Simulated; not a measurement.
## MgH2OF (charge +1): single-point calculation

System: MgH2OF, charge +1, SMILES [OH2+][Mg][F].
Method: RKS r2SCAN-D4/def2-TZVPP.

The geometry is a minimum found at another level. The geometry comes from this level: PBE0-D4/def2-TZVP.

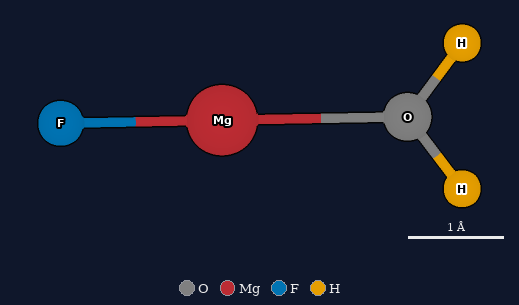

Figure 1. The structure as given in the input (ball-and-stick view, seen at a tilt). Sticks mark near contacts.

### Input
```yaml
crystal:
  periodic: [false, false, false]
  atoms:
    - {symbol: O, position_ang: [-0.661476, 0.478305, -0.373719]}
    - {symbol: Mg, position_ang: [0.786338, -0.572220, 0.446151]}
    - {symbol: F, position_ang: [2.049423, -1.482314, 1.157856]}
    - {symbol: H, position_ang: [-1.338054, 0.992879, 0.090020]}
    - {symbol: H, position_ang: [-0.836230, 0.583351, -1.320308]}
basis:
  gaussian: {orbitals: def2-TZVPP}
total_charge: 1
hamiltonian: {xc: r2scan, dispersion: d4}
```

Machine: 2 threads of Arm Neoverse V2, 23 GiB of memory available, shared host.

Run as:
```bash
dft run in.yaml --threads 2 --pin off --events-out ev --progress --plain --max-ram 4352MiB
```

### Output
```
Functional definition: r2SCAN
  name "r2SCAN"
  cite "Furness, Kaplan, Ning, Perdew & Sun, J. Phys. Chem. Lett. 11, 8208 (2020) doi:10.1021/acs.jpclett.0c02405"
  cite "Furness, Kaplan, Ning, Perdew & Sun, J. Phys. Chem. Lett. 11, 9248 (2020) doi:10.1021/acs.jpclett.0c03077"
  parent r2scan
  parameter k0 = 0.174
  parameter k1 = 0.065
  parameter a1 = 4.9479
  exchange = r2scan_x(k0 = k0, k1 = k1, a1 = a1)
  correlation = r2scan_c
713 factors; their error is unknown
mean field evaluation 1: about -10213.8799 eV, gradient 1.2e2 eV
mean field evaluation 2: about -9992.4918 eV, gradient 2.7e2 eV
mean field evaluation 4: about -10234.8630 eV, gradient 2.3e1 eV
mean field evaluation 8: about -10235.7388 eV, gradient 7.7e-2 eV
mean field evaluation 16: about -10235.7299 eV, gradient 7.5e-6 eV
mean field -10235.72992932 eV, -376.1561368754 hartree, gradient 7.5e-6 eV, S^2 0.000000; 0 other end points of the search recorded, 0 dependent functions left out
reference -10235.72994535 eV, -376.1561374647 hartree; 15, 15 occupied and 107, 107 virtual orbitals, 713 factors
Total energy: -10235.73843976 eV, -376.1564496285 hartree
```

### Results in brief

```json
{"quantity": "outcome", "value": "converged"}
{"quantity": "total energy", "value": "−10235.7384 eV"}
{"quantity": "mean-field energy", "value": "−10235.7299 eV"}
{"quantity": "dispersion energy", "value": "−0.0085 eV"}
{"quantity": "SCF solution under orbital rotations", "value": "stable"}
{"quantity": "wall time", "value": "1.6 s (CPU time 2.8 s)"}
{"quantity": "peak memory", "value": "0.13 GiB"}
```
